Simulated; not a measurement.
**Geometry relaxation of SiC$_{20}$ (part 1 of 4)**

- system: SiC$_{20}$ (slab, 21 atoms in the cell)
- method: DFT PBE, scalar-relativistic, plane waves, PAW, PAW set soft_1, spin-polarised

The structure derives from an entry of the Crystallography Open Database. The input holds or restrains some coordinates. Forces given for the steps count only the free coordinates.

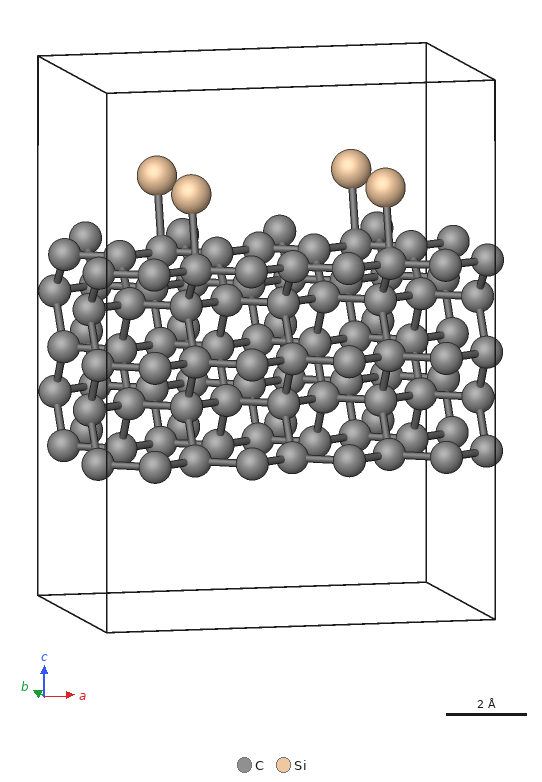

Fig. 1: The structure as given in the input (ball-and-stick view of the 2 × 2 repeat of the cell, with the vacuum cut short, seen slightly off an axis). An atom can appear more than once, as a periodic image. Near neighbours in the periodic cell (some may lie outside the picture): C has 3 C at 1.44 to 1.55 Å; C has 4 C at 1.48 to 1.60 Å; C has 3 C at 1.44 to 1.48 Å and 1 Si at 1.93 Å; Si has 1 C at 1.93 Å.

**Input file**
```yaml
crystal:
  lattice:
    - [5.0509324483, 0.0, 0.0]
    - [0.0, 3.5715485855, 0.0]
    - [0.0, 0.0, 20.3790411838]
  atoms:
    - { symbol: C, position: [0.25, 0.0, 0.1962800882] }
    - { symbol: C, position: [0.75, 0.0, 0.1962800882] }
    - { symbol: C, position: [0.0, 0.25, 0.1962800882] }
    - { symbol: C, position: [0.5, 0.25, 0.1962800882] }
    - { symbol: C, position: [0.0, 0.5, 0.2582424298] }
    - { symbol: C, position: [0.5, 0.5, 0.2582424298] }
    - { symbol: C, position: [0.25, 0.75, 0.2582424298] }
    - { symbol: C, position: [0.75, 0.75, 0.2582424298] }
    - { symbol: C, position: [0.25, 0.0024640196, 0.3199149154] }
    - { symbol: C, position: [0.75, 0.0024640196, 0.3199149154] }
    - { symbol: C, position: [0.0, 0.2475359804, 0.3199149154] }
    - { symbol: C, position: [0.5, 0.2475359804, 0.3199149154] }
    - { symbol: C, position: [0.0, 0.5097084332, 0.3835991953] }
    - { symbol: C, position: [0.5, 0.5097084332, 0.3835991953] }
    - { symbol: C, position: [0.25, 0.7402915668, 0.3835991953] }
    - { symbol: C, position: [0.75, 0.7402915668, 0.3835991953] }
    - { symbol: C, position: [0.25, 0.029493191, 0.4356947466] }
    - { symbol: C, position: [0.75, 0.029493191, 0.4356947466] }
    - { symbol: C, position: [0.0, 0.220506809, 0.4356947466] }
    - { symbol: C, position: [0.5, 0.220506809, 0.4356947466] }
    - { symbol: Si, position: [0.5, 0.3628265243, 0.5268092786], spin: 2.0 }
basis:
  ecutwfc: 420
kpoints:
  mp_grid: { grid: [5, 8, 1] }
hamiltonian:
  xc: pbe
  pseudopotentials: { kind: paw, paw: { folder: soft_1 } }
scf:
  occupations: { method: gaussian, width: 0.05 }
output:
  forces: true
  eigenvalues: true
  populations: true
  write_density: true
  write_potential: true
  elf: true
  volumetric_format: npy
magnetization:
  spin_polarized: true
relax:
  adjacent_minimum: "off"
  f_tol: 0.025
  max_steps: 16
  constraints:
    - { sites: [0, 1, 2, 3, 4, 5, 6, 7, 8, 9, 10, 11, 12, 13, 14, 15, 16, 17, 18, 19] }
    - { sites: [20], fix: xy }
efield:
  axis: 3
  dipole_correction: true
  ramp_width: 0.04
```

Hardware: 2 threads of AMD EPYC (Zen 5), 32 GiB of memory available, shared host.

Command:
```bash
dft run input.yaml --threads 2 --pin off --max-ram 6144MiB --backend cpu --events-out ev --progress --plain --runs-dir out
```

**Output**
```
Engine: dft, x86_64-unknown-linux-gnu
Pseudopotentials: kind: paw
Pseudopotential: C, paw, valence charge 4, recommended cutoff 420 eV (normal), [file]
Pseudopotential: Si, paw, valence charge 4, recommended cutoff 420 eV (normal), [file]
Functional definition: PBE
  parameter kappa = 0.804
  parameter beta = 0.06672455060314922
  exchange = pbe_x(kappa = kappa, mu = beta*pi^2/3)
  correlation = pbe_c(beta = beta)
Crystal: 21 atoms, lattice volume = 367.631 Å³
Basis set: ecut = 420 eV, 7175 PW (Γ), exchange–correlation on 72×48×288 points (8 copies of the dense FFT grid, shifted against one another)
Bands: 64, of which v1, the nominal top of the filled ones, is band 42 counted from 1 (41 counted from 0)
Symmetry: 2 space group operations
k-points: 15 of 40 (time reversal used)
Non-local potential: C, projectors of the file, l = 0: 2, l = 1: 2, l = 2: 1
Non-local potential: Si, projectors of the file, l = 0: 2, l = 1: 2, l = 2: 1
PAW form: soft (Blöchl's): semilocal exchange-correlation on the pseudo side does not see the compensation charge
PAW one-centre angular grid: C, 110 points (default); XC on 64 Gauss nodes
PAW one-centre angular grid: Si, 110 points (default); XC on 64 Gauss nodes
Initial density: superposition of atomic densities (neutral atoms: chi_scale 0, normalization atom)
Starting moments: Σ|m| = 2 μB on 1 of 21 sites
Initial wavefunctions: pseudopotential atomic-orbital guess
Functional: x = pbe(κ = 0.804, μ = 0.2195149727645171), c = pbe(β = 0.06672455060314922)
```

Timing: the PBE relaxation behind this (21 atoms in its input) took 44 s of wall time on 2 threads of AMD EPYC 9R45 (Zen 5). The machine was shared, so the time is rough. The program was a development build.
